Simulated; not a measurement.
# Al: 9 runs along one coordinate

System: Al (4 atoms in the cell).
Method: DFT LDA+D3(BJ), scalar-relativistic, plane waves, PAW, PAW set soft_1, no spin polarisation.

The 9 runs differ only in the geometry, by a shift of atoms along one path in a fixed cell. The shift s is measured from run 5: Al2 moves along the Cartesian direction (0.00, 1.00, 0.00). The structure derives from a Materials Project entry.

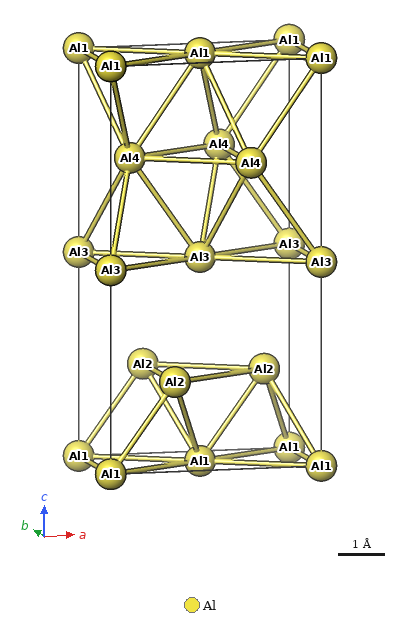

Figure 1. The structure of run 5 (ball-and-stick view of the cell 2 times as large as that of the calculation, set on its symmetry axes, seen slightly off an axis; atoms are numbered from 1 in the order of the input).

### Input of run 5
```yaml
crystal:
  lattice:
    - [2.7749349731, 0.0, 0.0]
    - [-1.3874674866, 2.4031641806, 0.0]
    - [0.0, 0.0, 9.1065785902]
  atoms:
    - { symbol: Al, position: [0.0, 0.0, 0.0] }
    - { symbol: Al, position: [0.3046211877, 0.6092423753, 0.2196922398] }
    - { symbol: Al, position: [0.0, 0.0, 0.5] }
    - { symbol: Al, position: [0.6666666667, 0.3333333333, 0.75] }
basis:
  ecutwfc: 420
kpoints:
  mp_grid: { grid: [18, 18, 6] }
hamiltonian:
  xc: lda
  pseudopotentials: { kind: paw, paw: { folder: soft_1 } }
  dispersion: d3bj
scf:
  occupations: { method: gaussian, width: 0.15 }
output:
  forces: true
  stress: true
  eigenvalues: true
```

Command:
```bash
dft run input.yaml --threads 4 --pin off --max-ram 8192MiB --backend cpu --events-out ev --progress --plain --runs-dir out
```

Lattice vectors (Å) and fractional positions of run 5:
```
   2.774935    0.000000    0.000000
  -1.387467    2.403164    0.000000
   0.000000    0.000000    9.106579
Al  0.000000  0.000000  0.000000
Al  0.304621  0.609242  0.219692
Al  0.000000  0.000000  0.500000
Al  0.666667  0.333333  0.750000
```

Run 4 differs from it as follows:
```diff
-    - { symbol: Al, position: [0.3046211877, 0.6092423753, 0.2196922398] }
+    - { symbol: Al, position: [0.275909042, 0.551818084, 0.2196922398] }
```

### Results, with one run withheld

| run | shift s of Al2 (Å) | free energy per atom, from the lowest run given (meV) | pressure (GPa) | force along the path (eV/Å) |
| --- | --- | --- | --- | --- |
| 1 | −0.5520 | 150.56 | 6.06 | 1.807 |
| 2 | −0.4140 | 93.44 | 4.58 | 1.489 |
| 3 | −0.2760 | 48.59 | 3.40 | 1.104 |
| 4 | −0.1380 | ? | ? | ? |
| 5 | 0.0000 | 0.00 | 2.10 | 0.320 |
| 6 | 0.4140 | 9.74 | 2.36 | −0.370 |
| 7 | 0.5520 | 23.33 | 2.72 | −0.402 |
| 8 | 0.6900 | 36.41 | 3.06 | −0.343 |
| 9 | 0.8280 | 46.20 | 3.30 | −0.216 |

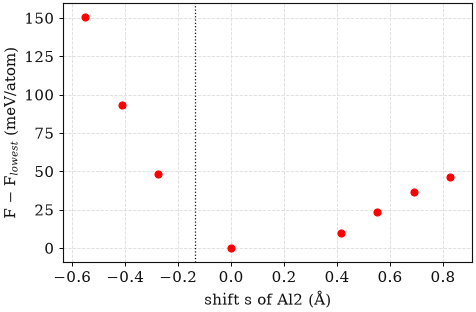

Figure 2. Free energy per atom of the runs given; the dotted line marks run 4.

Fit the runs given and predict run 4.

A cubic polynomial in the coordinate, fitted to the 8 runs given, misses them by at most 2.98 meV per atom. With x = s − 0.1552, it reads F = −2.1055 + 2.9393 x + 206.44 x² − 151.03 x³ (meV per atom). At run 4 it gives 18.59 meV per atom, and the run itself gives 17.47. The slope of the fit gives a force −dF/ds of 0.628 eV/Å along the path (summed over the atoms that move), and the printed forces give 0.700 eV/Å. The fit has its minimum at s = 0.1481 Å. So low a polynomial doesn't follow these energies more closely.

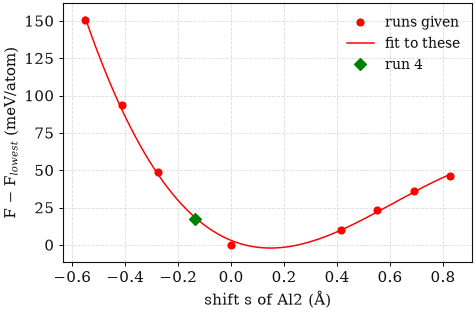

Figure 3. The fit and the withheld run.

### Output, shortened to warnings, some set-up lines, iterations and results (run 4)
```
Warning: [file] the record states the generating functional pbe (its physics header spells it `PBE`), which answers neither for hamiltonian.xc's functional nor for the lda family's — results may be inconsistent (PPs are generated against a specific XC)
Warning: the engine holds no damping parameters fitted to this dispersion correction and functional, so the run takes those fitted to pbe (hamiltonian.dispersion, under Limitations)
Basis set: ecut = 420 eV, 1195 PW (Γ)
Symmetry: 2 space group operations
k-points: 524 of 1944 (time reversal used)
Initial density: superposition of atomic densities (chi_scale 0.1, normalization cell)
[...]
SCF iter   1: F=—  HF=-2052.958560 eV  |F-HF|=—  |Δ(HF+E_count)|=         —  Δρ=2.60e-2  dr2=1.20e0  ethr=3.10e-3  ⟨swp⟩=6.3  Hψ=41692  notcnv=0
SCF iter   2: F=—  HF=-2052.720140 eV  |F-HF|=—  |Δ(HF+E_count)|=   2.38e-1  Δρ=1.69e-2  dr2=6.32e-1  ethr=3.10e-3  ⟨swp⟩=1.0  Hψ=9434  notcnv=0  defer=1
SCF iter   3: F=—  HF=-2052.624589 eV  |F-HF|=—  |Δ(HF+E_count)|=   9.56e-2  Δρ=7.20e-3  dr2=5.40e-1  ethr=3.10e-3  ⟨swp⟩=6.8  Hψ=62028  notcnv=0  defer=23
SCF iter   4: F=—  HF=-2052.573026 eV  |F-HF|=—  |Δ(HF+E_count)|=   5.16e-2  Δρ=1.45e-3  dr2=1.58e-2  ethr=3.10e-3  ⟨swp⟩=1.0  Hψ=11530  notcnv=0  defer=33
SCF iter   5: F=—  HF=-2052.571875 eV  |F-HF|=—  |Δ(HF+E_count)|=   1.15e-3  Δρ=6.67e-4  dr2=3.98e-3  ethr=1.31e-4  ⟨swp⟩=1.0  Hψ=6268  notcnv=0  defer=52
SCF iter   6: F=—  HF=-2052.571485 eV  |F-HF|=—  |Δ(HF+E_count)|=   3.91e-4  Δρ=1.46e-4  dr2=4.03e-5  ethr=3.32e-5  ⟨swp⟩=1.0  Hψ=6280  notcnv=0  defer=52
SCF iter   7: F=—  HF=-2052.571480 eV  |F-HF|=—  |Δ(HF+E_count)|=   4.35e-6  Δρ=5.47e-5  dr2=1.84e-6  ethr=3.36e-7  ⟨swp⟩=2.0  Hψ=8123  notcnv=0  defer=75
SCF iter   8: F=-2052.571481 eV  HF=-2052.571480 eV  |F-HF|=3.20e-8  |Δ(HF+E_count)|=   9.59e-8  Δρ=1.72e-5  dr2=8.58e-8  ethr=8.33e-10  ⟨swp⟩=7.6  Hψ=39976  notcnv=0
SCF 1 converged in 8 iterations: F = -2052.571481 eV  dr2 = 8.58e-8
SCF converged after 8 iterations
Free energy (F): -2052.571481 eV
Harris-Foulkes:  -2052.571480 eV  (|F-HF|=3.20e-8)
Internal energy: -2052.554900 eV  (E = F + TS)
E sigma→0 (E₀):  -2052.563190 eV
Entropy (-TS):   -0.016581 eV (-4.145 meV/atom)
Fermi energy:    8.579802 eV
--- Per-component energies (eV) ---
  E_band       = 47.301826
  E_kinetic    = 96.051087
  E_local      = 39.012844  (includes V_loc(G=0)·N_el)
  E_nonlocal   = 44.060583
  E_hartree    = 2.671771
  E_xc         = -152.207321
  E_vxc        = -121.197579  (∫ρ·V_xc dr)
  E_paw        = -1781.579914  (= ΣΔE_a)
  E_vpaw       = -15.968262  (= ΣTr[D̂ρ^β])
  E_aug_tail   = -0.000017  (compensation charges beyond the density's cutoff)
  E_ewald      = -299.318433
  E_disp       = -1.468366  (pairwise vdW)
  E_core_change = 0.222866  (= ΣΔE_core)
  E_smearing   = -0.016581  (= −TS)
  E_closure    = -0.000000  (closes the sum)
  Σ components = -2052.571481   (vs F -2052.571481, Δ=0.00e0)
--- Forces (eV/Å), atoms counted from 1 ---
  atom   1  Al     0.00000000    -0.60088717    -1.56228784
  atom   2  Al    -0.00000000     0.70004094     2.02935638
  atom   3  Al     0.00000000    -0.07416142    -0.50088745
  atom   4  Al     0.00000000    -0.02499369     0.03380098
  max |Σ_I F_I| component: 1.79e-5 eV/Å
--- Stress (GPa, compression-positive) ---
        0.368302      -0.000000      -0.000000
       -0.000000       2.256481       2.744647
       -0.000000       2.744647       5.091468
  P = ⅓ Tr σ = 2.5721 GPa (25.721 kbar)
```

Notes on the run: the PAW datasets were made with another functional; the dispersion correction has no parameters fitted for this combination and takes those fitted for PBE.

Time and hardware: 9 timed runs behind this (LDA+D3(BJ) single point; inputs of 4 atoms) took 15 to 16 s of wall time each (median 15 s), on 4 threads of Arm Neoverse V1. The hosts were shared, and the program was a development build.
